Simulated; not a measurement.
# C3H8Cl3HfN: one molecule under many settings

Aim: run C3H8Cl3HfN under a spread of inputs, and see what each costs and gives.

Method: the settings change from run to run; program: unnamed code, Gaussian basis.

1 further run of the same task is left out (it didn't finish).

## (1) The geometry

The geometry comes from an earlier relaxation with PBE0-D4 in a triple-zeta def2 set; it is a stationary point, not always the lowest conformer. Hf takes a core potential in def2 sets; no spin-orbit term is included.

SMILES `CC[N](C)[Hf]([Cl])([Cl])[Cl]`, 16 atoms, charge 0, spin multiplicity 1.

Atoms are counted from 1 here; the program's logs count them from 0.

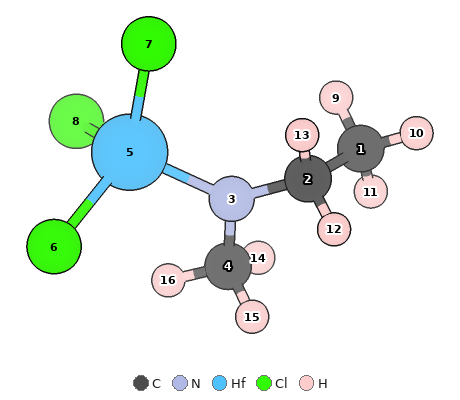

The structure; carbon dark grey, nitrogen light blue, hafnium blue, chlorine green, hydrogen pink; atoms are numbered from 1 in the order of the file.

## (2) B3LYP/def2-SVPD

This run has a point charge of -1.00 e beside it.

The input, in.yaml:

```yaml
crystal:
  periodic: [false, false, false]
  atoms:
    - {symbol: C, position_ang: [1.850507, -1.015230, -0.002951]}
    - {symbol: C, position_ang: [1.084644, 0.163911, 0.573961]}
    - {symbol: N, position_ang: [-0.298502, 0.233646, 0.139779]}
    - {symbol: C, position_ang: [-1.162484, -0.806233, 0.665788]}
    - {symbol: Hf, position_ang: [-1.250046, 1.524131, -1.026335]}
    - {symbol: Cl, position_ang: [-2.935313, 2.514268, 0.279398]}
    - {symbol: Cl, position_ang: [0.324989, 3.076131, -1.794900]}
    - {symbol: Cl, position_ang: [-2.225494, 0.286831, -2.770202]}
    - {symbol: H, position_ang: [1.851691, -0.977725, -1.094537]}
    - {symbol: H, position_ang: [2.886744, -0.993578, 0.341639]}
    - {symbol: H, position_ang: [1.421003, -1.970371, 0.305255]}
    - {symbol: H, position_ang: [1.110046, 0.123045, 1.672132]}
    - {symbol: H, position_ang: [1.582083, 1.093815, 0.285352]}
    - {symbol: H, position_ang: [-0.880224, -1.802055, 0.308611]}
    - {symbol: H, position_ang: [-1.156416, -0.805119, 1.762705]}
    - {symbol: H, position_ang: [-2.203218, -0.645468, 0.354294]}
basis:
  gaussian: {orbitals: def2-SVPD, point_charges: [{charge: -1.00, position_ang: [5.600, 0.361, 0.655]}]}
hamiltonian: {xc: {name: B3LYP}}
output: {forces: true}
```

Command:

```bash
dft run in.yaml --threads 4 --pin off --events-out ev --progress --plain --max-ram 66560MiB --backend cpu
```

Standard output (excerpt; [...] marks lines left out):

```text
Functional definition: B3LYP
  name "B3LYP"
  cite "Stephens, Devlin, Chabalowski & Frisch, J. Phys. Chem. 98, 11623 (1994) doi:10.1021/j100096a001"
  cite "Becke, Phys. Rev. A 38, 3098 (1988) doi:10.1103/PhysRevA.38.3098"
  cite "Lee, Yang & Parr, Phys. Rev. B 37, 785 (1988) doi:10.1103/PhysRevB.37.785"
  cite "Vosko, Wilk & Nusair, Can. J. Phys. 58, 1200 (1980) doi:10.1139/p80-159"
[...]
2489 factors; integrals over basis functions are off by at most 1.1e-3 eV
[...]
mean field -43601.61779892 eV, -1602.3298998724 hartree, gradient 2.1e-5 eV, S^2 0.000000; 0 other end points of the search recorded, 0 dependent functions left out
[...]
reference -43601.61815111 eV, -1602.3299128150 hartree; 48, 48 occupied and 212, 212 virtual orbitals, 2489 factors
Total energy: -43601.61815111 eV, -1602.3299128150 hartree
Atom 0 at     1.850507    -1.015230    -0.002951 Å, force     0.146414    -0.048921     0.058458 eV/Å
Atom 1 at     1.084644     0.163911     0.573961 Å, force     0.442784     0.042436    -0.015959 eV/Å
Atom 2 at    -0.298502     0.233646     0.139779 Å, force    -0.432410     0.017648    -0.014659 eV/Å
Atom 3 at    -1.162484    -0.806233     0.665788 Å, force    -0.135663    -0.001755    -0.040047 eV/Å
Atom 4 at    -1.250046     1.524131    -1.026335 Å, force     0.593096    -0.095517     0.161301 eV/Å
Atom 5 at    -2.935313     2.514268     0.279398 Å, force    -0.580977     0.340541     0.409295 eV/Å
Atom 6 at     0.324989     3.076131    -1.794900 Å, force     0.254907     0.367842    -0.198629 eV/Å
Atom 7 at    -2.225494     0.286831    -2.770202 Å, force    -0.349733    -0.371440    -0.570667 eV/Å
Atom 8 at     1.851691    -0.977725    -1.094537 Å, force     0.021535     0.031024    -0.244447 eV/Å
Atom 9 at     2.886744    -0.993578     0.341639 Å, force     0.336234     0.151698     0.041478 eV/Å
Atom 10 at     1.421003    -1.970371     0.305255 Å, force    -0.162243    -0.253034     0.085965 eV/Å
Atom 11 at     1.110046     0.123045     1.672132 Å, force     0.011013     0.016455     0.195486 eV/Å
Atom 12 at     1.582083     1.093815     0.285352 Å, force     0.170633     0.103961    -0.005930 eV/Å
Atom 13 at    -0.880224    -1.802055     0.308611 Å, force     0.087759    -0.214495    -0.056520 eV/Å
Atom 14 at    -1.156416    -0.805119     1.762705 Å, force     0.023097    -0.011716     0.243568 eV/Å
Atom 15 at    -2.203218    -0.645468     0.354294 Å, force    -0.213442     0.003164    -0.047192 eV/Å
Dipole moment:     0.909158    -0.517991     0.527277 e Å
```

Wall time 11 s (4 threads of AMD EPYC 7R13, shared host); peak memory 1.2 GiB.

Largest force 0.788 eV/Å, dipole 5.63 D.

## (3) PBE/ANO-RCC-VTZP

Set apart from the defaults: charge +1, multiplicity 2.

in.yaml: that of step 2 with these lines changed.

```diff
@@ -20,4 +20,6 @@
 basis:
-  gaussian: {orbitals: def2-SVPD, point_charges: [{charge: -1.00, position_ang: [5.600, 0.361, 0.655]}]}
-hamiltonian: {xc: {name: B3LYP}}
+  gaussian: {orbitals: ANO-RCC-VTZP}
+total_charge: 1
+magnetization: {spin_polarized: true, initial_magnetization: 1}
+hamiltonian: {xc: {name: PBE}}
 output: {forces: true}
```

Command:

```bash
dft run in.yaml --threads 4 --pin off --events-out ev --progress --plain --max-ram 66560MiB --backend cuda --devices 0, --max-vram 37GiB
```

Standard output (excerpt; [...] marks lines left out):

```text
Functional definition: PBE
  name "PBE"
  cite "Perdew, Burke & Ernzerhof, Phys. Rev. Lett. 77, 3865 (1996) doi:10.1103/PhysRevLett.77.3865"
  parent pbe
[...]
3272 factors; their error is unknown
[...]
mean field -452752.52264710 eV, -16638.3483205988 hartree, gradient 3.0e-5 eV, S^2 0.753525; 6 other end points of the search recorded, 0 dependent functions left out
[...]
reference -452752.52272267 eV, -16638.3483233760 hartree; 78, 77 occupied and 360, 361 virtual orbitals, 3272 factors
Total energy: -452752.52272267 eV, -16638.3483233760 hartree
Relativity: scalar
Atom 0 at     1.850507    -1.015230    -0.002951 Å, force     0.070620    -0.681663    -0.360531 eV/Å
Atom 1 at     1.084644     0.163911     0.573961 Å, force     0.069818     0.867727     0.102706 eV/Å
Atom 2 at    -0.298502     0.233646     0.139779 Å, force     1.395049    -2.207067     1.855369 eV/Å
[...]
Atom 6 at     0.324989     3.076131    -1.794900 Å, force    -0.552059    -0.614240     0.311965 eV/Å
Atom 7 at    -2.225494     0.286831    -2.770202 Å, force     0.417888     0.326271     0.608685 eV/Å
Atom 8 at     1.851691    -0.977725    -1.094537 Å, force     0.039685     0.046689    -0.168645 eV/Å
Atom 9 at     2.886744    -0.993578     0.341639 Å, force     0.093071     0.170567     0.117127 eV/Å
Atom 10 at     1.421003    -1.970371     0.305255 Å, force    -0.068029    -0.146490     0.098310 eV/Å
Atom 11 at     1.110046     0.123045     1.672132 Å, force    -0.143107    -0.174009     0.210286 eV/Å
Atom 12 at     1.582083     1.093815     0.285352 Å, force     0.027625     0.158141    -0.131249 eV/Å
Atom 13 at    -0.880224    -1.802055     0.308611 Å, force     0.274312    -0.208087    -0.058545 eV/Å
Atom 14 at    -1.156416    -0.805119     1.762705 Å, force     0.195824    -0.042230     0.211010 eV/Å
Atom 15 at    -2.203218    -0.645468     0.354294 Å, force    -0.133112     0.026122    -0.089962 eV/Å
Dipole moment:     0.755671    -1.157210     0.941340 e Å
```

Wall time 19 s (1 × H100 (card shared with other runs) with 4 threads of AMD EPYC 7R13, shared host); peak host memory 1.5 GiB.

Largest force 3.858 eV/Å, ⟨S²⟩ 0.754.

## (4) B3LYP/def2-TZVP

This run has unrestricted orbitals.

in.yaml: that of step 3 with these lines changed.

```diff
@@ -20,6 +20,4 @@
 basis:
-  gaussian: {orbitals: ANO-RCC-VTZP}
-total_charge: 1
-magnetization: {spin_polarized: true, initial_magnetization: 1}
-hamiltonian: {xc: {name: PBE}}
-output: {forces: true}
+  gaussian: {orbitals: def2-TZVP}
+magnetization: {spin_polarized: true, initial_magnetization: 0}
+hamiltonian: {xc: {name: B3LYP}}
```

Same command.

Standard output (excerpt; [...] marks lines left out):

```text
Functional definition: B3LYP
  name "B3LYP"
  cite "Stephens, Devlin, Chabalowski & Frisch, J. Phys. Chem. 98, 11623 (1994) doi:10.1021/j100096a001"
  cite "Becke, Phys. Rev. A 38, 3098 (1988) doi:10.1103/PhysRevA.38.3098"
  cite "Lee, Yang & Parr, Phys. Rev. B 37, 785 (1988) doi:10.1103/PhysRevB.37.785"
  cite "Vosko, Wilk & Nusair, Can. J. Phys. 58, 1200 (1980) doi:10.1139/p80-159"
[...]
2209 factors; their error is unknown
[...]
mean field -43618.92296751 eV, -1602.9658530881 hartree, gradient 2.0e-5 eV, S^2 0.000000; 0 other end points of the search recorded, 0 dependent functions left out
reference -43618.92333811 eV, -1602.9658667075 hartree; 48, 48 occupied and 275, 275 virtual orbitals, 2209 factors
Total energy: -43618.92333811 eV, -1602.9658667075 hartree
```

It took 7.5 s on 1 × H100 (card shared with other runs) with 4 threads of AMD EPYC 7R13, shared host; peak host memory 0.93 GiB.

⟨S²⟩ 0.000.

## (5) PBE-QIDH/def2-TZVPD

Set apart from the defaults: relativity set to scalar.

in.yaml: that of step 4 with these lines changed.

```diff
@@ -20,4 +20,4 @@
 basis:
-  gaussian: {orbitals: def2-TZVP}
-magnetization: {spin_polarized: true, initial_magnetization: 0}
-hamiltonian: {xc: {name: B3LYP}}
+  gaussian: {orbitals: def2-TZVPD}
+hamiltonian: {xc: {name: PBE-QIDH}, pseudopotentials: {relativity: scalar}}
+output: {forces: true}
```

The command is unchanged.

Standard output (excerpt; [...] marks lines left out):

```text
Functional definition: PBE-QIDH
  name "PBE-QIDH"
  cite "Brémond, Sancho-García, Pérez-Jiménez & Adamo, J. Chem. Phys. 141, 031101 (2014) doi:10.1063/1.4890314"
  cite "Perdew, Burke & Ernzerhof, Phys. Rev. Lett. 77, 3865 (1996) doi:10.1103/PhysRevLett.77.3865"
[...]
2740 factors; integrals over basis functions are off by at most 1.2e-3 eV
[...]
mean field -43676.73260596 eV, -1605.0903181163 hartree, gradient 8.3e-6 eV, S^2 0.000000; 0 other end points of the search recorded, 0 dependent functions left out
19 core orbitals not correlated: weight in the atoms' cores, before any rotation towards them, 1.000 or more for the frozen orbitals, at most 0.000 for the correlated occupied ones
reference -43676.73263647 eV, -1605.0903192374 hartree; 29, 29 occupied and 353, 353 virtual orbitals, 2740 factors
second order -48.54458536 eV of doubles, -0.00000000 eV of singles
[...]
Atom 6 at     0.324989     3.076131    -1.794900 Å, force    -0.046338    -0.055958     0.031031 eV/Å
Atom 7 at    -2.225494     0.286831    -2.770202 Å, force     0.027897     0.036810     0.050517 eV/Å
Atom 8 at     1.851691    -0.977725    -1.094537 Å, force    -0.007593     0.004542     0.136995 eV/Å
Atom 9 at     2.886744    -0.993578     0.341639 Å, force    -0.127702     0.006696    -0.035235 eV/Å
Atom 10 at     1.421003    -1.970371     0.305255 Å, force     0.045539     0.126311    -0.030291 eV/Å
Atom 11 at     1.110046     0.123045     1.672132 Å, force    -0.018733    -0.004411    -0.141436 eV/Å
Atom 12 at     1.582083     1.093815     0.285352 Å, force    -0.067817    -0.108523     0.021686 eV/Å
Atom 13 at    -0.880224    -1.802055     0.308611 Å, force    -0.021188     0.143645     0.037328 eV/Å
Atom 14 at    -1.156416    -0.805119     1.762705 Å, force     0.013071     0.016399    -0.145710 eV/Å
Atom 15 at    -2.203218    -0.645468     0.354294 Å, force     0.107759    -0.002913     0.020907 eV/Å
Dipole moment:     0.406623    -0.464087     0.409038 e Å
```

It took 19 s on 1 × H100 (card shared with other runs) with 4 threads of AMD EPYC 7R13, shared host; peak host memory 2.9 GiB.

Largest force 0.150 eV/Å, dipole 3.56 D.

## (6) PBE/def2-TZVP

Set apart from the defaults: D3(BJ) dispersion.

in.yaml: that of step 5 with these lines changed.

```diff
@@ -20,4 +20,3 @@
 basis:
-  gaussian: {orbitals: def2-TZVPD}
-hamiltonian: {xc: {name: PBE-QIDH}, pseudopotentials: {relativity: scalar}}
-output: {forces: true}
+  gaussian: {orbitals: def2-TZVP}
+hamiltonian: {xc: {name: PBE}, dispersion: d3bj}
```

Same command.

Standard output:

```text
Functional definition: PBE
  name "PBE"
  cite "Perdew, Burke & Ernzerhof, Phys. Rev. Lett. 77, 3865 (1996) doi:10.1103/PhysRevLett.77.3865"
  parent pbe
  parameter kappa = 0.804
  parameter beta = 0.06672455060314922
  exchange = pbe_x(kappa = kappa, mu = beta*pi^2/3)
  correlation = pbe_c(beta = beta)
2160 factors; their error is unknown
mean field evaluation 1: about -43576.1869 eV, gradient 9.2e1 eV
mean field evaluation 2: about -43374.7333 eV, gradient 2.8e2 eV
mean field evaluation 4: about -43591.4429 eV, gradient 4.4e1 eV
mean field evaluation 8: about -43595.9433 eV, gradient 3.2e-1 eV
mean field evaluation 16: about -43595.9005 eV, gradient 1.2e-2 eV
mean field -43595.90050866 eV, -1602.1197933306 hartree, gradient 5.4e-5 eV, S^2 0.000000; 0 other end points of the search recorded, 0 dependent functions left out
reference -43595.90056477 eV, -1602.1197953924 hartree; 48, 48 occupied and 275, 275 virtual orbitals, 2160 factors
Total energy: -43596.40057771 eV, -1602.1381705293 hartree
```

Wall time 6.5 s (1 × H100 (card shared with other runs) with 4 threads of AMD EPYC 7R13, shared host); peak host memory 0.84 GiB.

(Part 1 of 2 ends here.)
